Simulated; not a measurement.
# SnTe, mode at q = (0, -0.5, -0.5) of 36.1i cm⁻¹, pattern of space group no. 20: energy from the parent against largest atomic shift, fitted and tested on a withheld row

System: SnTe, mode at q = (0, -0.5, -0.5) of 36.1i cm⁻¹, pattern of space group no. 20, 2 Sn and 2 Te in the cell. Cell as run: a = 5.009, b = 5.009, c = 7.083 Å, angles 90.0, 90.0, 90.0°, 4 atoms. From the study “What SnTe (F-43m) distorts into”.

Method: DFT PBEsol, scalar-relativistic, plane waves, PAW; PAW set soft_1. Settings shared by all rows: cutoff 420 eV, Methfessel-Paxton occupations, smearing width 0.2 eV. Each path keeps the symmetry of its pattern, so a lower phase may lie along a pattern not tried. An optical mode within 15 cm⁻¹ of zero is at the mercy of small errors in the force constants, and even its sign is uncertain. Spin-orbit coupling is left out, which can matter for the heavy elements here. A phonon run warned that its eigensolver left some bands unconverged in a pass.

The table, with one value held back:

```tsv
largest atomic shift (Å)	energy from the parent (meV/atom)
0	0.00
0.04	-0.26
0.08	-1.00
0.14	-2.79
0.22	-5.54
0.32	-7.79
0.45	?
0.6	7.57
```

**Question.** Fit the rows given and predict the energy from the parent at largest atomic shift = 0.45 Å.

**Law.** Measured from the parent, where it is zero, the energy is expanded in even powers of the amplitude, as for a mode whose two signs are alike. In symbols, E = c2 u² + c4 u⁴ + c6 u⁶, with energy from the parent in meV/atom.

**Fit.** Least squares on 6 rows gives c2 = -156.594, c4 = 904.173 and c6 = -1141.06.

```tsv
largest atomic shift (Å)	computed	fit	computed − fit
0.04	-0.26	-0.248	-0.012
0.08	-1.00	-0.965	-0.035
0.14	-2.79	-2.730	-0.060
0.22	-5.54	-5.590	0.050
0.32	-7.79	-7.779	-0.011
0.6	7.57	7.570	0.000
```

The quadratic term is negative, so the parent is unstable along this mode; the fit's minimum lies at u = 0.33 Å, 7.8 meV/atom down.

**Prediction.** At largest atomic shift = 0.45 Å the law predicts -4.109 meV/atom. The computed value is -5.80 meV/atom, 1.691 below the prediction (41.2 % of it). The row lies between fitted rows, so this is an interpolation. The miss is 48 times the rms residual of the fit, 0.035.

So the prediction fails: the law follows the fitted rows but not this one.

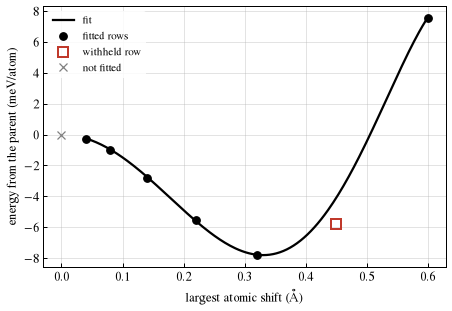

The rows, the fitted law and the withheld row.

Measured cost of this study's runs, whether or not they are used above (PBEsol, SnTe, cutoff 420 eV), all on 4 threads of Intel Xeon 6975P-C (Granite Rapids), shared host:

| run | atoms | k-mesh | q-mesh | runs | wall time |
| --- | --- | --- | --- | --- | --- |
| SCF | 2 | 4×4×4 | – | 1 | 1.7 s |
| cell relaxation | 2 | 8×8×8 | – | 1 | 6.3 s |
| cell relaxation | 2 | 10×10×10 | – | 1 | 8 s |
| cell relaxation | 2 | 12×12×12 | – | 1 | 7.1 s |
| DFPT phonons | 2 | 12×12×12 | – | 1 | 21 s |
| DFPT phonons | 2 | 12×12×12 | 4×4×4 | 3 | 5.6 to 7.4 min each |
| SCF | 2 | 12×12×12 | – | 2 | 1.9 to 3 s each |
| SCF | 4 | 8×8×6 | – | 16 | 4.3 to 7.4 s each |
| cell relaxation | 4 | 8×8×6 | – | 1 | 93 s |
| cell relaxation | 2 | 10×12×12 | – | 1 | 19 s |
| DFPT phonons | 2 | 10×12×12 | – | 1 | 23 s |

[Logs are printed without paths, hosts, clocks, repeated set-up lines and the standing remarks that a program may print on its own settings, such as how far it seeks lower states.]

[Hosts, paths, dates, database ids (printed as entryN), source tags and the programs' standing remarks are cut or masked in the printed files.]
